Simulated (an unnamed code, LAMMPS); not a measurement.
## Li+ TFSI- in ethylene carbonate at 330 K (106 atoms): a reference run and its variants

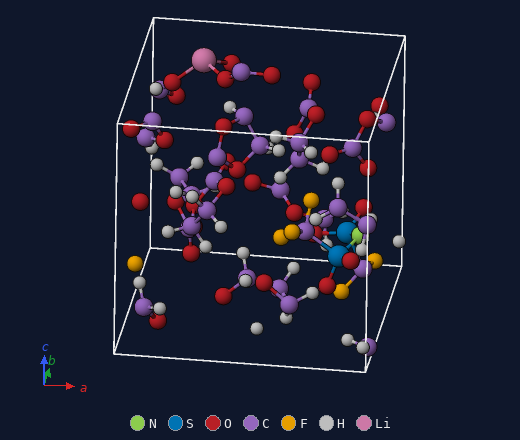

The cell (nitrogen green, sulfur blue, oxygen red, carbon purple, fluorine orange, hydrogen light grey, lithium pink). Bonds to atoms that aren't drawn are left out. Some periodic images of atoms are drawn too.

Density of this cell: 1.44 g/cm³. The cell holds 106 atoms: 1 N, 2 S, 31 O, 29 C, 6 F, 36 H and 1 Li. Cell: a = 10.770 Å, b = 10.770 Å, c = 10.770 Å, α = 90.0°, β = 90.0°, γ = 90.0°. 9 ethylene carbonate, 1 Li+, 1 TFSI- placed at random, at 1.44 g/cm³; overlaps pushed apart, then 10 ps at 550 K with Joung-Cheatham ions (J. Phys. Chem. B 112, 9020 (2008)); MMFF94 bonds, angles, torsions, charges and radii (Halgren, J. Comput. Chem. 17, 490 (1996)) in harmonic and 12-6 forms; charges of ions scaled by 0.8. Snapshot after 30 ps at 330 K and fixed volume.

Geometry: as built.

Reference run: Kohn-Sham DFT, PBE+D4, PAW (set soft_2), plane waves (unnamed code), cutoff 420 eV, Γ point, fermi-dirac smearing of 0.025 eV.

- r.m.s. force component: 1.123 eV/Å
- pressure: 3.292 GPa
- gap (highest filled to lowest empty level): 5.086 eV
- SCF cycles: 11
- time: 21 s on 4 threads of Arm Neoverse V1, shared host

Variants, in no order:
A. cutoff 350 eV
B. own harder PAW set (1050 eV)
C. functional r2SCAN+D4 (500 eV)

**Question.** Rank the variants by how far their forces lie from the reference's, least first.

B, A, C.

```csv
variant,"Δ force, r.m.s. (meV/Å)",share of r.m.s. force (%)
B. own harder PAW set (1050 eV),14.9,1.32
A. cutoff 350 eV,27.7,2.47
C. functional r2SCAN+D4 (500 eV),237,21.1
```

[Logs are printed without paths, hosts, clocks, repeated set-up lines and the standing remarks that a program may print on its own settings, such as how far it seeks lower states.]

[Hosts, paths, dates, database ids (printed as entryN), source tags and the programs' standing remarks are cut or masked in the printed files.]

[The MMFF94 radii named for the starting cell were scaled by 0.96; in molecules described by MMFF94, hydrogen bound to N, O or S took a small fixed 12-6 site in their place.]
